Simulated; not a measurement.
## Single-point calculation of CH3SSi (charge +1)

The run: single-point calculation of CH3SSi, charge +1. Method and program: RKS r2SCAN-D4/def2-TZVPP.

The geometry comes from this level: PBE0-D4/def2-TZVP.

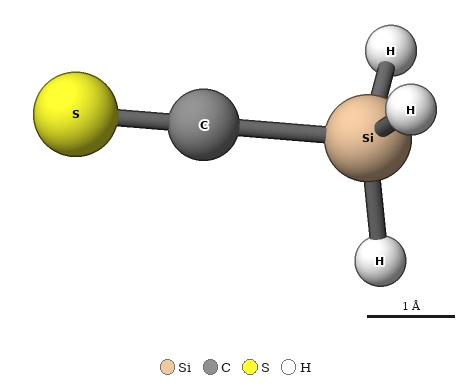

Fig. 1: The structure as given in the input (ball-and-stick view, seen at a tilt).

The input
```yaml
crystal:
  periodic: [false, false, false]
  atoms:
    - {symbol: Si, position_ang: [-0.408808, 0.509511, -0.331312]}
    - {symbol: C, position_ang: [0.657275, -0.819310, 0.532688]}
    - {symbol: S, position_ang: [1.486766, -1.853001, 1.204927]}
    - {symbol: H, position_ang: [-1.547885, -0.288829, -0.825657]}
    - {symbol: H, position_ang: [0.516867, 1.018560, -1.362437]}
    - {symbol: H, position_ang: [-0.704217, 1.433070, 0.781791]}
basis:
  gaussian: {orbitals: def2-TZVPP}
total_charge: 1
hamiltonian: {xc: r2scan, dispersion: d4}
```

Run as:
```bash
dft run in.yaml --threads 2 --pin off --events-out ev --progress --plain --max-ram 4352MiB
```

Output
```
Functional definition: r2SCAN
  name "r2SCAN"
  cite "Furness, Kaplan, Ning, Perdew & Sun, J. Phys. Chem. Lett. 11, 8208 (2020) doi:10.1021/acs.jpclett.0c02405"
  cite "Furness, Kaplan, Ning, Perdew & Sun, J. Phys. Chem. Lett. 11, 9248 (2020) doi:10.1021/acs.jpclett.0c03077"
  parent r2scan
  parameter k0 = 0.174
  parameter k1 = 0.065
  parameter a1 = 4.9479
  exchange = r2scan_x(k0 = k0, k1 = k1, a1 = a1)
  correlation = r2scan_c
929 factors; their error is unknown
mean field evaluation 1: about -19774.1708 eV, gradient 7.7e1 eV
mean field evaluation 2: about -19730.0694 eV, gradient 1.3e2 eV
mean field evaluation 4: about -19788.3632 eV, gradient 6.8e0 eV
mean field evaluation 8: about -19788.4705 eV, gradient 1.5e-1 eV
mean field evaluation 16: about -19788.4488 eV, gradient 1.3e-4 eV
mean field -19788.44883716 eV, -727.2120816733 hartree, gradient 6.2e-5 eV, S^2 0.000000; 0 other end points of the search recorded, 0 dependent functions left out
reference -19788.44884890 eV, -727.2120821049 hartree; 19, 19 occupied and 138, 138 virtual orbitals, 929 factors
Total energy: -19788.47100631 eV, -727.2128963746 hartree
```

Key numbers

| quantity | value |
| --- | --- |
| outcome | converged |
| total energy | −19788.4710 eV |
| mean-field energy | −19788.4488 eV |
| dispersion energy | −0.0222 eV |
| SCF solution under orbital rotations | stable |
| hardware | 2 threads of Arm Neoverse V2, 23 GiB of memory available, shared host |
| wall time | 2.9 s (CPU time 5.5 s) |
| peak memory | 0.18 GiB |
